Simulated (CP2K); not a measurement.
**PBE/TZV2P-MOLOPT-PBE-GTH (core potential) run of C2H6O (SMILES COC)**

Aim: the energy change on altering one bond length of C2H6O at PBE/TZV2P-MOLOPT-PBE-GTH (core potential), from 2 runs. 

Program for the calculation: CP2K 2026.2.

1 further run of the same task is left out (set aside as unsound or not needed).

**Measured values to compare with.**

From NIST CCCBDB, for the gas: dipole moment 1.3 D.

How close the calculation comes is told below.

## Step 1: The molecule

The species is C2H6O (9 atoms), meant as a singlet with charge 0. SMILES: `COC`. Geometry: relaxed at PBE0-D4/def2-TZVP.

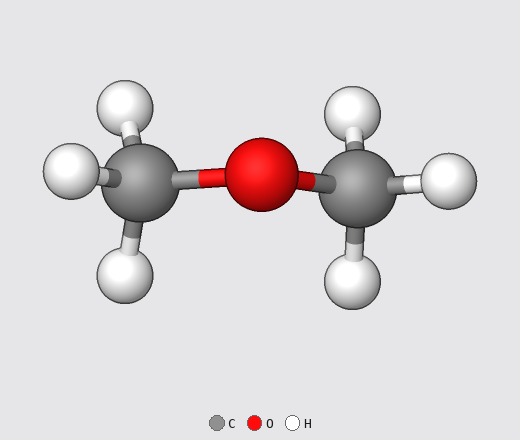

Viewed from a chosen angle; carbon grey, oxygen red, hydrogen white.

## Step 2: A single-point energy at PBE/TZV2P-MOLOPT-PBE-GTH (core potential)

mol.inp reads:

```
&GLOBAL
 PROJECT_NAME mol
 RUN_TYPE ENERGY
 PRINT_LEVEL MEDIUM
&END

&FORCE_EVAL
 METHOD QS
 &DFT
  BASIS_SET_FILE_NAME BASIS_MOLOPT_UZH
  POTENTIAL_FILE_NAME POTENTIAL_UZH
  &QS
   METHOD GPW
   EPS_DEFAULT 1.0E-10
  &END
  ! plane-wave cutoff in Ry
  &MGRID
   CUTOFF 400
   REL_CUTOFF 50
   NGRIDS 4
  &END
  ! isolated system
  &POISSON
   PERIODIC NONE
   POISSON_SOLVER MULTIPOLE
  &END
  &SCF
   SCF_GUESS ATOMIC
   EPS_SCF 1.0E-06
   MAX_SCF 50
   &OT
    MINIMIZER DIIS
    PRECONDITIONER FULL_ALL
   &END
   &OUTER_SCF
    EPS_SCF 1.0E-06
    MAX_SCF 5
   &END
  &END
  &XC
   &XC_FUNCTIONAL PBE
   &END
  &END
  &PRINT
   &MOMENTS
    PERIODIC F
    REFERENCE COM
    MAX_MOMENT 1
   &END
   &MO_CUBES
    NLUMO 5
    NHOMO -1
    WRITE_CUBE F
   &END
   &HIRSHFELD OFF
   &END
  &END
 &END
 ! atoms, cell and kinds
 &SUBSYS
  ! box in angstrom
  &CELL
   ABC 9.7 10.2 10.1
   PERIODIC NONE
  &END
  &COORD
   C      4.517175     6.004360     4.459345
   O      5.493745     5.003860     4.508695
   C      5.409415     4.244080     5.680335
   H      3.502715     5.580690     4.486485
   H      4.647235     6.548810     3.523685
   H      4.617435     6.708780     5.297855
   H      4.436875     3.737690     5.764585
   H      6.197285     3.491220     5.644765
   H      5.551405     4.865710     6.576315
  &END
  &KIND C
   BASIS_SET TZV2P-MOLOPT-PBE-GTH-q4
   POTENTIAL GTH-PBE-q4
  &END
  &KIND O
   BASIS_SET TZV2P-MOLOPT-PBE-GTH-q6
   POTENTIAL GTH-PBE-q6
  &END
  &KIND H
   BASIS_SET TZV2P-MOLOPT-PBE-GTH-q1
   POTENTIAL GTH-PBE-q1
  &END
 &END
&END
```

Command:

```
$ OMP_NUM_THREADS=1 cp2k.psmp -i mol.inp > mol.out 2>&1
```

The program printed:

```text
CP2K| version string:                                       CP2K version 2026.2
[...]
 GLOBAL| Method name                                                        CP2K
[...]
 GLOBAL| Run type                                                         ENERGY
[...]
 DFT| Spin restricted Kohn-Sham (RKS) calculation                            RKS
 DFT| Multiplicity                                                             1
[...]
 DFT| Charge                                                                   0
[...]
 FUNCTIONAL| PBE:
 QS| Method:                                                                 GPW
[...]
 QS| Density cutoff [a.u.]:                                                200.0
[...]
 QS| Relative density cutoff [a.u.]:                                        25.0
[...]
                             - Atoms:                                          9
[...]
                             - Spherical basis functions:                    171
[...]
 Number of electrons:                                                         20
[...]
     1 OT DIIS     0.15E+00    1.2     0.16665452       -28.3272846817 -2.83E+01
[...]
    23 OT DIIS     0.15E+00    1.2     0.00000099       -30.9496931032 -1.56E-10
  *** SCF run converged in    23 steps ***
[...]
  Overlap energy of the core charge distribution:               0.00000163152270
  Self energy of the core charge distribution:                -76.64291948276082
  Core Hamiltonian energy:                                     23.35296970472757
  Hartree energy:                                              31.51748596272703
  Exchange-correlation energy:                                 -9.17723091939228
  Total energy:                                               -30.94969310317580
[...]
                     Mulliken Population Analysis
 #  Atom  Element  Kind  Atomic population                           Net charge
       1     C        1          3.673771                              0.326229
       2     O        2          6.475697                             -0.475697
       3     C        1          3.673528                              0.326472
       4     H        3          1.047767                             -0.047767
       5     H        3          0.993077                              0.006923
       6     H        3          1.047557                             -0.047557
       7     H        3          1.047673                             -0.047673
       8     H        3          0.993174                              0.006826
       9     H        3          1.047756                             -0.047756
 # Total charge                             20.000000                  0.000000
[...]
  Dipole moment [Debye]
    X= -0.7902238E+00 Y=  0.1788322E+00 Z=  0.8337415E+00  Total=      1.1625659
[...]
 WARNING : did not converge in ot_eigensolver
 number of iterations          299  exceeded maximum
 current gradient / target gradient   4.0173991482946622E-004  /    1.0000000000000001E-005
[...]
 HOMO - LUMO gap [eV] :    6.878825
 ENERGY| Total FORCE_EVAL ( QS ) energy [hartree]            -30.949693103175800
[...]
```

It took 32 s on 1 thread of Arm Neoverse V1, shared host; peak memory 0.78 GiB.

## Step 3: The distorted shape at the same level

job.inp reads:

```
&GLOBAL
  PROJECT_NAME job
  RUN_TYPE ENERGY
  PRINT_LEVEL MEDIUM
&END GLOBAL

&FORCE_EVAL
  METHOD Quickstep
  &DFT
    BASIS_SET_FILE_NAME BASIS_MOLOPT_UZH
    POTENTIAL_FILE_NAME POTENTIAL_UZH
    CHARGE 0
    MULTIPLICITY 1
    &QS
      METHOD GPW
      EPS_DEFAULT 1.0E-10
    &END QS
    &MGRID
      CUTOFF 400
      REL_CUTOFF 50
      NGRIDS 4
    &END MGRID
    &POISSON
      PERIODIC NONE
      POISSON_SOLVER MULTIPOLE
    &END POISSON
    &SCF
      SCF_GUESS ATOMIC
      EPS_SCF 1.0E-06
      MAX_SCF 30
      &OT ON
        MINIMIZER DIIS
        PRECONDITIONER FULL_ALL
      &END OT
      &OUTER_SCF
        EPS_SCF 1.0E-06
        MAX_SCF 5
      &END OUTER_SCF
    &END SCF
    &XC
      &XC_FUNCTIONAL PBE
      &END XC_FUNCTIONAL
    &END XC
    &PRINT
      &MOMENTS
        PERIODIC F
        REFERENCE COM
        MAX_MOMENT 1
      &END MOMENTS
      &MO_CUBES
        NLUMO 5
        NHOMO -1
        WRITE_CUBE F
      &END MO_CUBES
      &HIRSHFELD OFF
      &END HIRSHFELD
    &END PRINT
  &END DFT
  &SUBSYS
    &CELL
      ABC [angstrom] 9.7 10.8 10.1
      PERIODIC NONE
    &END CELL
    &COORD
      UNIT bohr
      C     -0.9323909     0.5841484    -2.4871763
      O      0.9130590    -1.3065226    -2.3939183
      C      0.7536984    -2.7422987    -0.1798396
      H     -2.8494424    -0.2164719    -2.4358891
      H     -0.6866131     1.6130097    -4.2553174
      H     -0.5913520     2.9802682     0.3650573
      H     -1.0841359    -3.6992372    -0.0206301
      H      2.2425569    -4.1649980    -0.2470571
      H      1.0220206    -1.5675883     1.5133172
    &END COORD
    &TOPOLOGY
      &CENTER_COORDINATES
      &END CENTER_COORDINATES
    &END TOPOLOGY
    &KIND C
      BASIS_SET TZV2P-MOLOPT-PBE-GTH-q4
      POTENTIAL GTH-PBE-q4
    &END KIND
    &KIND O
      BASIS_SET TZV2P-MOLOPT-PBE-GTH-q6
      POTENTIAL GTH-PBE-q6
    &END KIND
    &KIND H
      BASIS_SET TZV2P-MOLOPT-PBE-GTH-q1
      POTENTIAL GTH-PBE-q1
    &END KIND
  &END SUBSYS
&END FORCE_EVAL
```

Command:

```
$ OMP_NUM_THREADS=1 cp2k.psmp -i job.inp > job.out 2>&1
```

The program printed, shortened:

```text
CP2K| version string:                                       CP2K version 2026.2
[...]
 GLOBAL| Method name                                                        CP2K
[...]
 GLOBAL| Run type                                                         ENERGY
[...]
 DFT| Spin restricted Kohn-Sham (RKS) calculation                            RKS
 DFT| Multiplicity                                                             1
[...]
 DFT| Charge                                                                   0
[...]
 FUNCTIONAL| PBE:
 QS| Method:                                                                 GPW
[...]
 QS| Density cutoff [a.u.]:                                                200.0
[...]
 QS| Relative density cutoff [a.u.]:                                        25.0
[...]
                             - Atoms:                                          9
[...]
                             - Spherical basis functions:                    171
[...]
 Number of electrons:                                                         20
[...]
     1 OT DIIS     0.15E+00    1.3     0.18074876       -27.9870090081 -2.80E+01
[...]
    29 OT DIIS     0.15E+00    1.4     0.00000094       -30.8444614154 -7.84E-11
  *** SCF run converged in    29 steps ***
[...]
  Overlap energy of the core charge distribution:               0.00000138414039
  Self energy of the core charge distribution:                -76.64291948276082
  Core Hamiltonian energy:                                     22.94276519970111
  Hartree energy:                                              31.85327741600620
  Exchange-correlation energy:                                 -8.99758593253477
  Total energy:                                               -30.84446141544789
[...]
                     Mulliken Population Analysis
 #  Atom  Element  Kind  Atomic population                           Net charge
       1     C        1          3.758822                              0.241178
       2     O        2          6.445144                             -0.445144
       3     C        1          3.665207                              0.334793
       4     H        3          1.020160                             -0.020160
[...]
  Dipole moment [Debye]
    X= -0.6132711E+00 Y= -0.1290363E+01 Z= -0.2893590E-01  Total=      1.4289771
[...]
 HOMO - LUMO gap [eV] :    3.713251
 ENERGY| Total FORCE_EVAL ( QS ) energy [hartree]            -30.844461415447888
[...]
```

Wall time 42 s (1 thread of Arm Neoverse V1, shared host); peak memory 0.82 GiB.

## Step 4: What came out

Level: PBE/TZV2P-MOLOPT-PBE-GTH (core potential).

| quantity | value |
| --- | --- |
| first shape: total energy | -30.94969 Eh |
| first shape: dipole moment | 1.16 D |
| first shape: HOMO energy | -5.80 eV |
| first shape: LUMO energy | 1.08 eV |
| first shape: HOMO–LUMO gap | 6.88 eV |
| distorted shape: total energy | -30.84446 Eh |
| distorted shape: dipole moment | 1.43 D |
| distorted shape: HOMO energy | -5.96 eV |
| distorted shape: LUMO energy | -2.25 eV |
| distorted shape: HOMO–LUMO gap | 3.71 eV |
| energy change with the C1–H6 bond stretched from 1.100 to 1.980 Å | 2.864 eV |

What this shows: One bond (distorted shape) is far stretched, which a spin-restricted single reference describes badly; a broken-symmetry solution may lie lower. With the C1–H6 bond stretched from 1.100 to 1.980 Å the energy rises by 2.86 eV (66 kcal/mol). The first shape isn't relaxed at this level, so the change isn't measured from a minimum. A restricted reference can't describe the breaking bond well at this length. The measured dipole moment is 1.30 D (NIST CCCBDB); the computed value is 0.14 D (11 %) too low.
